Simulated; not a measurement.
## FeAsS (P2_1/c): Sb_S, q = +1

One charge state (+1) of a substitutional impurity in FeAsS (P2_1/c), run in a cell of 24 host atoms with 1 S taken out and 1 Sb put in.

Method: plane-wave PAW DFT, LDA; relaxation and single points of a defect supercell at fixed charge in a uniform background.

**1. The starting structure**

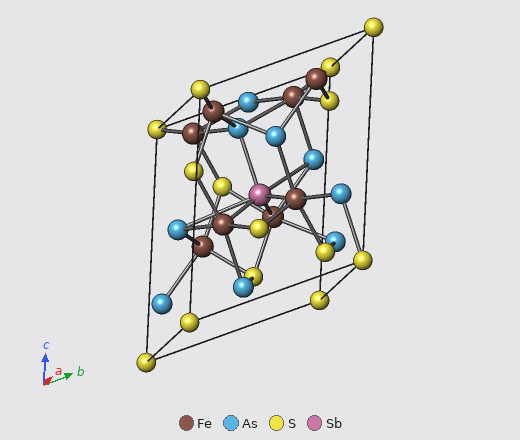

The cell as given, slightly off an axis (iron brown, arsenic blue, sulfur yellow, antimony pink). Bonds to atoms that aren't drawn are left out. Some periodic images of atoms are drawn too.

The cell holds 24 atoms: 8 Fe, 8 As, 7 S and 1 Sb. Its edges and angles: a = 7.907 Å, b = 6.275 Å, c = 7.890 Å, α = 66.7°, β = 72.5°, γ = 66.5°. It derives from FeAsS (space group P2_1/c). Nearest the centre at fractional (0.519, 0.804, 0.347): Sb24 at 0.00 Å, Fe6 at 2.14 Å, Fe8 at 2.15 Å, Fe1 at 2.16 Å, As11 at 2.37 Å, As9 at 2.98 Å, As14 at 3.01 Å, S20 at 3.10 Å. The cell carries charge +1.

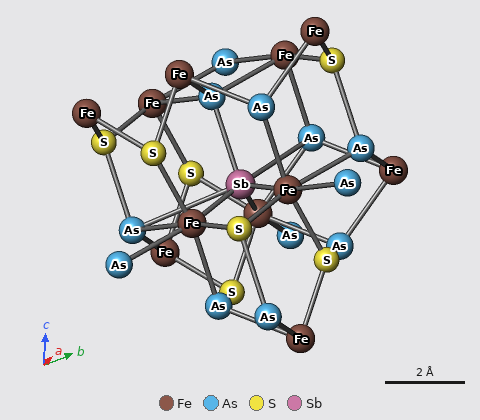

The atoms within 5 Å of the centre.

Known beforehand: the electronic dielectric constant, principal values (21.95, 22.17, 24.24), and the static one, principal values (32.80, 34.47, 35.91), computed on the host (DFPT, PBEsol, on the LDA cell), and a cell off the functional's own equilibrium shifts the ionic part.

The cell's shortest repeat is 6.3 Å.

**2. Relaxation, LDA**

Each atom starts 0.03 Å or so off its site in a random direction. Forces are taken at one point at (¼, ¼, ¼). The cell holds 1 electron fewer than the neutral one, with a uniform background that keeps it neutral on the whole.

Input file qp1.relax/input.yaml:

```yaml
crystal:
  lattice:
    - [-2.10569692, 5.54420288, 5.22958476]
    - [3.50863805, 0.0, 5.20205048]
    - [5.61433497, 5.54420288, -0.02753428]
  atoms:
    - { symbol: Fe, position: [0.2501495, 0.95264154, 0.2591486] }
    - { symbol: Fe, position: [0.7501495, 0.45264154, 0.7591486] }
    - { symbol: Fe, position: [0.2498505, 0.54735846, 0.2408514] }
    - { symbol: Fe, position: [0.7498505, 0.04735846, 0.7408514] }
    - { symbol: Fe, position: [0.2591486, 0.03806037, 0.7501495] }
    - { symbol: Fe, position: [0.7591486, 0.53806037, 0.2501495] }
    - { symbol: Fe, position: [0.2408514, 0.46193963, 0.7498505] }
    - { symbol: Fe, position: [0.7408514, 0.96193963, 0.2498505] }
    - { symbol: As, position: [0.17922866, 0.19283249, 0.45363353] }
    - { symbol: As, position: [0.67922866, 0.69283249, 0.95363353] }
    - { symbol: As, position: [0.45363353, 0.67430532, 0.67922866] }
    - { symbol: As, position: [0.95363353, 0.17430532, 0.17922866] }
    - { symbol: As, position: [0.04636647, 0.82569468, 0.82077134] }
    - { symbol: As, position: [0.54636647, 0.32569468, 0.32077134] }
    - { symbol: As, position: [0.32077134, 0.30716751, 0.04636647] }
    - { symbol: As, position: [0.82077134, 0.80716751, 0.54636647] }
    - { symbol: S, position: [0.4812877, 0.19573377, 0.65262121] }
    - { symbol: S, position: [0.9812877, 0.69573377, 0.15262121] }
    - { symbol: S, position: [0.15262121, 0.67035732, 0.4812877] }
    - { symbol: S, position: [0.65262121, 0.17035732, 0.9812877] }
    - { symbol: S, position: [0.34737879, 0.82964268, 0.0187123] }
    - { symbol: S, position: [0.84737879, 0.32964268, 0.5187123] }
    - { symbol: S, position: [0.0187123, 0.30426623, 0.84737879] }
    - { symbol: S, position: [0.5187123, 0.80426623, 0.34737879] }
  supercell: [1, 1, 1]
  defects: [{ substitution: { at: 23, symbol: Sb } }]
total_charge: 1
basis:
  ecutwfc: 420
  xc_grid: 2
hamiltonian:
  xc: lda
  pseudopotentials: { kind: paw, paw: { folder: soft_1 }, xc_functional: pbe }
kpoints:
  mp_grid: { grid: [1, 1, 1], shift: [0.25, 0.25, 0.25] }
scf:
  occupations: { method: fixed }
  max_iter: 60
output:
  forces: true
  charged_corrections:
    epsilon: [[21.97, 0.0, -0.06], [0.0, 24.24, 0.0], [-0.06, 0.0, 22.15]]
    static_epsilon: [[32.93, 0.0, -0.44], [0.0, 35.91, 0.0], [-0.44, 0.0, 34.34]]
relax:
  f_tol: 0.02
  max_steps: 80
  random_displacement: { amplitude: 0.03, seed: 2250 }
checkpoint:
  write: "../qp1.relax.run"
  compress: false
  write_wavefunctions: true
  write_every: 100000
```

Command:

```sh
> dft run input.yaml --threads 4 --pin off --max-ram 15073MiB --backend cpu --events-out ev --progress --plain --runs-dir out
```

Numbers of over 12 decimals in the logs are rounded to 6 here.

Output:

```text
[... repeated set-up lines and file paths are left out, and long positions are rounded to six places ...]
Engine: dft, aarch64-unknown-linux-gnu
Pseudopotentials: kind: paw
Pseudopotential: Fe, paw, valence charge 16, recommended cutoff 420 eV (normal), soft_1/Fe.paw
Pseudopotential: As, paw, valence charge 15, recommended cutoff 420 eV (normal), soft_1/As.paw
Pseudopotential: S, paw, valence charge 6, recommended cutoff 420 eV (normal), soft_1/S.paw
Pseudopotential: Sb, paw, valence charge 15, recommended cutoff 420 eV (normal), soft_1/Sb.paw
Functional definition: SPW92
  exchange = slater_x
  correlation = pw_c
Crystal: 24 atoms, lattice volume = 324.920 Å³
Basis set: ecut = 420 eV, 6375 PW (Γ), exchange–correlation on 108×90×108 points (8 copies of the dense FFT grid, shifted against one another)
Bands: 183, of which v1, the nominal top of the filled ones, is band 152 counted from 1 (151 counted from 0)
Symmetry: 1 space group operations
k-points: 1
Non-local potential: Fe, projectors of the file, l = 0: 3, l = 1: 2, l = 2: 3, l = 3: 1
Non-local potential: As, projectors of the file, l = 0: 2, l = 1: 2, l = 2: 3, l = 3: 1
Non-local potential: S, projectors of the file, l = 0: 2, l = 1: 2, l = 2: 1
Non-local potential: Sb, projectors of the file, l = 0: 2, l = 1: 2, l = 2: 2, l = 3: 1
PAW form: soft (Blöchl's): semilocal exchange-correlation on the pseudo side does not see the compensation charge
PAW frozen core: Fe, regenerated for the run's functional, and the local potential with it (the file was generated under x = pbe(κ = 0.804, μ = 0.219515), c = pbe(β = 0.066725))
PAW frozen core: As, regenerated for the run's functional, and the local potential with it (the file was generated under x = pbe(κ = 0.804, μ = 0.219515), c = pbe(β = 0.066725))
PAW frozen core: S, regenerated for the run's functional, and the local potential with it (the file was generated under x = pbe(κ = 0.804, μ = 0.219515), c = pbe(β = 0.066725))
PAW frozen core: Sb, regenerated for the run's functional, and the local potential with it (the file was generated under x = pbe(κ = 0.804, μ = 0.219515), c = pbe(β = 0.066725))
PAW one-centre angular grid: Fe, 590 points (default); XC on 64 Gauss nodes
PAW one-centre angular grid: As, 590 points (default); XC on 64 Gauss nodes
PAW one-centre angular grid: S, 110 points (default); XC on 64 Gauss nodes
PAW one-centre angular grid: Sb, 590 points (default); XC on 64 Gauss nodes
Initial density: superposition of atomic densities (chi_scale 0.1, normalization cell, long waves kept (reshape's long-wave potential 0.08 eV rms))
Initial wavefunctions: pseudopotential atomic-orbital guess
Functional: x = slater, c = lda
SCF iter   1: F=—  HF=-86046.265438 eV  |F-HF|=—  |Δ(HF+E_count)|=         —  Δρ=3.10e-1  dr2=4.04e2  ethr=3.10e-3  ⟨swp⟩=5.0  Hψ=568  notcnv=0  defer=25
preconditioner: auto → Resta (q_TF=auto, 2.698 Å⁻¹)  ε∞=9.6  [insulator: Δε(μ)=0.073 eV  Ē_g=8.599 eV  n_scr=114 (ndim 8)  ℏωp=25.2 eV  f_vac=0.000  ε∞_Penn≈9.6]
SCF iter   2: F=—  HF=-86090.391095 eV  |F-HF|=—  |Δ(HF+E_count)|=    4.41e1  Δρ=4.86e-1  dr2=6.62e2  ethr=3.10e-3  ⟨swp⟩=6.0  Hψ=434  notcnv=0  defer=26
SCF iter   3: F=—  HF=-86016.111277 eV  |F-HF|=—  |Δ(HF+E_count)|=    7.43e1  Δρ=2.21e-1  dr2=1.13e2  ethr=3.10e-3  ⟨swp⟩=4.0  Hψ=399  notcnv=0  defer=24
SCF iter   4: F=—  HF=-86003.395817 eV  |F-HF|=—  |Δ(HF+E_count)|=    1.27e1  Δρ=1.13e-1  dr2=5.49e1  ethr=3.10e-3  ⟨swp⟩=4.0  Hψ=383  notcnv=0  defer=29
SCF iter   5: F=—  HF=-86034.158193 eV  |F-HF|=—  |Δ(HF+E_count)|=    3.08e1  Δρ=3.15e-1  dr2=2.54e2  ethr=3.10e-3  ⟨swp⟩=4.0  Hψ=428  notcnv=0  defer=28  recentre
SCF iter   6: F=—  HF=-85999.569930 eV  |F-HF|=—  |Δ(HF+E_count)|=    3.46e1  Δρ=5.03e-2  dr2=7.33e0  ethr=3.10e-3  ⟨swp⟩=4.0  Hψ=399  notcnv=0  defer=29
SCF iter   7: F=—  HF=-85999.120752 eV  |F-HF|=—  |Δ(HF+E_count)|=   4.49e-1  Δρ=7.32e-2  dr2=2.31e1  ethr=2.41e-3  ⟨swp⟩=3.0  Hψ=338  notcnv=0  defer=25  recentre
SCF iter   8: F=—  HF=-85998.548322 eV  |F-HF|=—  |Δ(HF+E_count)|=   5.72e-1  Δρ=2.68e-2  dr2=2.88e0  ethr=2.41e-3  ⟨swp⟩=3.0  Hψ=222  notcnv=0  defer=23
SCF iter   9: F=—  HF=-85998.539528 eV  |F-HF|=—  |Δ(HF+E_count)|=   8.79e-3  Δρ=3.97e-2  dr2=6.32e0  ethr=9.49e-4  ⟨swp⟩=2.0  Hψ=221  notcnv=0  defer=23
SCF iter  10: F=—  HF=-85998.419842 eV  |F-HF|=—  |Δ(HF+E_count)|=   1.20e-1  Δρ=1.88e-2  dr2=1.06e0  ethr=9.49e-4  ⟨swp⟩=3.0  Hψ=191  notcnv=0  defer=28
SCF iter  11: F=—  HF=-85998.350773 eV  |F-HF|=—  |Δ(HF+E_count)|=   6.91e-2  Δρ=9.89e-3  dr2=4.25e-1  ethr=3.49e-4  ⟨swp⟩=3.0  Hψ=214  notcnv=0  defer=29
SCF iter  12: F=—  HF=-85998.334647 eV  |F-HF|=—  |Δ(HF+E_count)|=   1.61e-2  Δρ=5.51e-3  dr2=1.14e-1  ethr=1.40e-4  ⟨swp⟩=3.0  Hψ=174  notcnv=0  defer=29
SCF iter  13: F=—  HF=-85998.329242 eV  |F-HF|=—  |Δ(HF+E_count)|=   5.41e-3  Δρ=1.89e-3  dr2=1.14e-2  ethr=3.76e-5  ⟨swp⟩=2.0  Hψ=180  notcnv=0  defer=29
SCF iter  14: F=—  HF=-85998.331054 eV  |F-HF|=—  |Δ(HF+E_count)|=   1.81e-3  Δρ=2.77e-3  dr2=3.12e-2  ethr=3.74e-6  ⟨swp⟩=3.0  Hψ=225  notcnv=0  defer=29
SCF iter  15: F=—  HF=-85998.330435 eV  |F-HF|=—  |Δ(HF+E_count)|=   6.19e-4  Δρ=1.93e-3  dr2=1.55e-2  ethr=3.74e-6  ⟨swp⟩=3.0  Hψ=306  notcnv=0  defer=29
SCF iter  16: F=—  HF=-85998.330062 eV  |F-HF|=—  |Δ(HF+E_count)|=   3.73e-4  Δρ=1.71e-3  dr2=1.18e-2  ethr=3.74e-6  ⟨swp⟩=3.0  Hψ=196  notcnv=0  defer=29
SCF iter  17: F=—  HF=-85998.329540 eV  |F-HF|=—  |Δ(HF+E_count)|=   5.22e-4  Δρ=7.46e-4  dr2=1.90e-3  ethr=3.74e-6  ⟨swp⟩=2.0  Hψ=181  notcnv=0  defer=29
SCF iter  18: F=—  HF=-85998.329687 eV  |F-HF|=—  |Δ(HF+E_count)|=   1.47e-4  Δρ=7.07e-4  dr2=2.15e-3  ethr=6.24e-7  ⟨swp⟩=2.0  Hψ=209  notcnv=0  defer=29
SCF iter  19: F=—  HF=-85998.329626 eV  |F-HF|=—  |Δ(HF+E_count)|=   6.11e-5  Δρ=4.34e-4  dr2=7.23e-4  ethr=6.24e-7  ⟨swp⟩=2.0  Hψ=204  notcnv=0  defer=29
SCF iter  20: F=—  HF=-85998.329580 eV  |F-HF|=—  |Δ(HF+E_count)|=   4.56e-5  Δρ=2.01e-4  dr2=1.38e-4  ethr=2.38e-7  ⟨swp⟩=1.0  Hψ=161  notcnv=0  defer=29
SCF iter  21: F=—  HF=-85998.329588 eV  |F-HF|=—  |Δ(HF+E_count)|=   8.38e-6  Δρ=3.40e-4  dr2=4.60e-4  ethr=4.55e-8  ⟨swp⟩=2.0  Hψ=215  notcnv=0  defer=29  recentre
SCF iter  22: F=—  HF=-85998.329572 eV  |F-HF|=—  |Δ(HF+E_count)|=   1.69e-5  Δρ=1.21e-4  dr2=4.52e-5  ethr=4.55e-8  ⟨swp⟩=2.0  Hψ=208  notcnv=0  defer=29
SCF iter  23: F=—  HF=-85998.329564 eV  |F-HF|=—  |Δ(HF+E_count)|=   7.64e-6  Δρ=6.00e-5  dr2=1.09e-5  ethr=1.49e-8  ⟨swp⟩=2.0  Hψ=221  notcnv=0  defer=29
SCF iter  24: F=—  HF=-85998.329565 eV  |F-HF|=—  |Δ(HF+E_count)|=   1.18e-6  Δρ=5.85e-5  dr2=1.11e-5  ethr=3.29e-9  ⟨swp⟩=4.0  Hψ=551  notcnv=0
[...]
relax step   4: F+E_penalty+E_count = -86000.46540838 eV  Δ(F+E_penalty+E_count) = +8.433e-3 eV  max|allowed force component| = 4.299e-1 eV/Å  Δτ_max = 0.1380 Å  (13 SCF iters, dr2 threshold 2.59e-5 eV, rejected (line search))
relax step   5: F+E_penalty+E_count = -86000.53164849 eV  Δ(F+E_penalty+E_count) = -5.781e-2 eV  max|allowed force component| = 5.900e-2 eV/Å  Δτ_max = 0.0673 Å  (20 SCF iters, accepted)
relax step   6: F+E_penalty+E_count = -86000.53313787 eV  Δ(F+E_penalty+E_count) = -1.489e-3 eV  max|allowed force component| = 2.955e-2 eV/Å  Δτ_max = 0.0076 Å  (12 SCF iters, accepted)
SCF iter   1: F=—  HF=-86000.533337 eV  |F-HF|=—  |Δ(HF+E_count)|=         —  Δρ=3.56e-4  dr2=3.59e-4  ethr=2.38e-6  ⟨swp⟩=5.0  Hψ=350  notcnv=0  defer=29
SCF iter   2: F=—  HF=-86000.533177 eV  |F-HF|=—  |Δ(HF+E_count)|=   1.60e-4  Δρ=3.43e-4  dr2=4.17e-4  ethr=1.18e-7  ⟨swp⟩=2.0  Hψ=233  notcnv=0  defer=24
SCF iter   3: F=—  HF=-86000.533289 eV  |F-HF|=—  |Δ(HF+E_count)|=   1.13e-4  Δρ=8.89e-4  dr2=3.11e-3  ethr=1.18e-7  ⟨swp⟩=2.0  Hψ=311  notcnv=0  defer=29  recentre
SCF iter   4: F=—  HF=-86000.533158 eV  |F-HF|=—  |Δ(HF+E_count)|=   1.31e-4  Δρ=1.08e-4  dr2=4.10e-5  ethr=1.18e-7  ⟨swp⟩=2.0  Hψ=295  notcnv=0  defer=29
SCF iter   5: F=—  HF=-86000.533465 eV  |F-HF|=—  |Δ(HF+E_count)|=   3.07e-4  Δρ=6.56e-5  dr2=1.57e-5  ethr=1.35e-8  ⟨swp⟩=2.0  Hψ=211  notcnv=0  defer=24
SCF iter   6: F=—  HF=-86000.533464 eV  |F-HF|=—  |Δ(HF+E_count)|=   3.92e-7  Δρ=6.85e-5  dr2=1.81e-5  ethr=5.16e-9  ⟨swp⟩=2.0  Hψ=212  notcnv=0  defer=24
SCF iter   7: F=—  HF=-86000.533464 eV  |F-HF|=—  |Δ(HF+E_count)|=   8.45e-7  Δρ=3.27e-5  dr2=3.82e-6  ethr=5.16e-9  ⟨swp⟩=2.0  Hψ=160  notcnv=0  defer=24
SCF iter   8: F=—  HF=-86000.533463 eV  |F-HF|=—  |Δ(HF+E_count)|=   2.26e-7  Δρ=1.84e-5  dr2=1.24e-6  ethr=1.26e-9  ⟨swp⟩=2.0  Hψ=193  notcnv=0  defer=24
SCF iter   9: F=—  HF=-86000.533463 eV  |F-HF|=—  |Δ(HF+E_count)|=   8.17e-8  Δρ=8.68e-6  dr2=2.37e-7  ethr=4.08e-10  ⟨swp⟩=2.0  Hψ=219  notcnv=0  defer=24
SCF iter  10: F=—  HF=-86000.533463 eV  |F-HF|=—  |Δ(HF+E_count)|=   2.44e-9  Δρ=1.02e-5  dr2=3.90e-7  ethr=3.29e-11  ⟨swp⟩=5.0  Hψ=563  notcnv=0
SCF iter  11: F=-86000.533463 eV  HF=-86000.533463 eV  |F-HF|=2.37e-8  |Δ(HF+E_count)|=   1.82e-8  Δρ=3.00e-6  dr2=3.32e-8  ethr=3.29e-11  ⟨swp⟩=3.0  Hψ=644  notcnv=0
SCF 7 converged in 11 iterations: F = -86000.533463 eV  dr2 = 3.32e-8
relax step   7: F+E_penalty+E_count = -86000.53346328 eV  Δ(F+E_penalty+E_count) = -3.254e-4 eV  max|allowed force component| = 9.223e-3 eV/Å  Δτ_max = 0.0047 Å  (11 SCF iters, accepted)
NSCF: frozen V_eff on 1 k-points
the band table was solved once a step of the walk had ended and its energy, with any forces and stress, was formed, with the checks that follow a solve (750 applications of the Hamiltonian). They found nothing against the state; [...]
SCF converged after 11 iterations
Free energy (F): -86000.533463 eV
Harris-Foulkes:  -86000.533463 eV  (|F-HF|=2.37e-8)
Internal energy: -86000.533463 eV  (E = F + TS)
E sigma→0 (E₀):  -86000.533463 eV
Fermi energy:    14.483056 eV
--- Per-component energies (eV) ---
  E_band       = -3296.626498
  E_kinetic    = 4424.435993
  E_local      = -37011.487639  (includes V_loc(G=0)·N_el)
  E_nonlocal   = -134.558583
  E_hartree    = 17927.689904
  E_xc         = -2190.850890
  E_vxc        = -2443.639799  (∫ρ·V_xc dr)
  E_paw        = -34463.711302  (= ΣΔE_a)
  E_vpaw       = -3986.747103  (= ΣTr[D̂ρ^β])
  E_aug_tail   = -0.007407  (compensation charges beyond the density's cutoff)
  E_ewald      = -34573.488856
  E_core_change = 21.445317  (= ΣΔE_core)
  E_smearing   = -0.000000  (= −TS)
  E_closure    = 0.000000  (closes the sum)
  E_deformation_potential = 22.391324  (in the stress; not in F)
  Σ components = -86000.533463   (vs F -86000.533463, Δ=0.00e0)
--- Forces (eV/Å), atoms counted from 1 ---
  atom   1  Fe    -0.00194963     0.00200406     0.00200220
  atom   2  Fe     0.00092230     0.00027052    -0.00098548
  atom   3  Fe     0.00369931     0.00161715     0.00214408
  atom   4  Fe    -0.00752535    -0.00246580     0.00152635
  atom   5  Fe     0.00020247    -0.00295682    -0.00595550
  atom   6  Fe    -0.00898262     0.00755318     0.00420434
  atom   7  Fe     0.00139610     0.00293396     0.00076996
  atom   8  Fe     0.00169024    -0.00921960    -0.00063257
  atom   9  As    -0.00075355     0.00289445    -0.00083461
  atom  10  As    -0.00348517     0.00000412     0.00128159
  atom  11  As    -0.00267746     0.00166332     0.00801385
  atom  12  As     0.00067815    -0.00542508     0.00524585
  atom  13  As     0.00758625    -0.00320558     0.00290604
  atom  14  As     0.00074465     0.00566381     0.00172703
  atom  15  As     0.00372976    -0.00108647     0.00107075
  atom  16  As     0.00501187     0.00459042    -0.00200023
  atom  17  S      0.00582151     0.00375430    -0.00508632
  atom  18  S     -0.00060057     0.00267467    -0.00207004
  atom  19  S      0.00174089     0.00713134    -0.00146742
  atom  20  S     -0.00598961    -0.00445086     0.00027473
  atom  21  S     -0.00401123    -0.00709888     0.00093996
  atom  22  S      0.00127170    -0.00545882    -0.00725450
  atom  23  S     -0.00331694    -0.00239677    -0.00296499
  atom  24  Sb     0.00485015     0.00107938    -0.00292584
  max |Σ_I F_I| component: 7.07e-5 eV/Å
--- Charged-cell corrections in eV (Makov–Payne, q = +1.000 e, ε = [[32.930, 0.000, -0.440], [0.000, 35.910, 0.000], [-0.440, 0.000, 34.340]]) ---
  F (periodic)     = -86000.533463  (uncorrected; the corrections below are reported, never added to it)
  E_corr1          = +0.086556  (monopole, q²α_M/2ε̄L, of the cell on which ε is isotropic)
  F Makov-Payne    = -86000.446907  (F + E_corr1; no measured alignment; for a localised charge, not one spread in a band: unchecked)
  no potential alignment in this run, which stands beside a crystal: run the host's input off dft write-host-input, and read the two finished runs by dft place-levels (neither reads a slab, a wire or a sheet, whose cell leaves a vacuum)
--- Band table (eV) ---
  k-point 0: bands = ["-71.2863", "-71.2748", "-71.2532", "-71.2529", [... 175 left out ...] "20.0257", "20.4380", "21.3043", "21.7315"]
--- Relaxed structure (7 steps of the walk, 6 accepted, 0 SCFs on fresh bases) ---
  F+E_penalty+E_count = -86000.53346328 eV   max|allowed force component| = 9.223e-3 eV/Å
  atoms:
    - { symbol: Fe, position: [0.228834, 0.945929, 0.257095] }
    - { symbol: Fe, position: [0.749029, 0.449112, 0.761398] }
    - { symbol: Fe, position: [0.252366, 0.541736, 0.239112] }
    - { symbol: Fe, position: [0.749392, 0.048172, 0.737408] }
    - { symbol: Fe, position: [0.254271, 0.040546, 0.752001] }
    - { symbol: Fe, position: [0.767380, 0.528928, 0.242392] }
    - { symbol: Fe, position: [0.242323, 0.457147, 0.751688] }
    - { symbol: Fe, position: [0.763424, 0.968729, 0.240573] }
    - { symbol: As, position: [0.168435, 0.190293, 0.456187] }
    - { symbol: As, position: [0.679511, 0.691026, 0.954018] }
    - { symbol: As, position: [0.444749, 0.655504, 0.712913] }
    - { symbol: As, position: [0.952847, 0.186479, 0.171079] }
    - { symbol: As, position: [0.046925, 0.828319, 0.817237] }
    - { symbol: As, position: [0.546444, 0.334274, 0.320919] }
    - { symbol: As, position: [0.321215, 0.301690, 0.047354] }
    - { symbol: As, position: [0.825881, 0.810629, 0.542563] }
    - { symbol: S, position: [0.482403, 0.187813, 0.650635] }
    - { symbol: S, position: [0.987364, 0.687894, 0.144501] }
    - { symbol: S, position: [0.152922, 0.653972, 0.483930] }
    - { symbol: S, position: [0.657503, 0.160480, 0.981950] }
    - { symbol: S, position: [0.346580, 0.835175, 0.018706] }
    - { symbol: S, position: [0.841835, 0.339694, 0.516110] }
    - { symbol: S, position: [0.016294, 0.313843, 0.846964] }
    - { symbol: Sb, position: [0.507380, 0.825474, 0.368496] }
```

It took 53 s on 4 threads of Arm Neoverse N1, shared host; peak memory 0.7 GiB; 3.2 min of CPU time.

(Part 1 of 2 ends here.)

[Logs are printed without paths, hosts, clocks, repeated set-up lines and the standing remarks that a program may print on its own settings, such as how far it seeks lower states.]

[Hosts, paths, dates, database ids (printed as entryN), source tags and the programs' standing remarks are cut or masked in the printed files.]

[A defect's name tells the site on which it was built; relaxed atoms can leave that site.]

[For some hosts the program warned that the k-mesh of the response run may be too coarse for force constants and the static dielectric constant; such warnings are not shown here.]
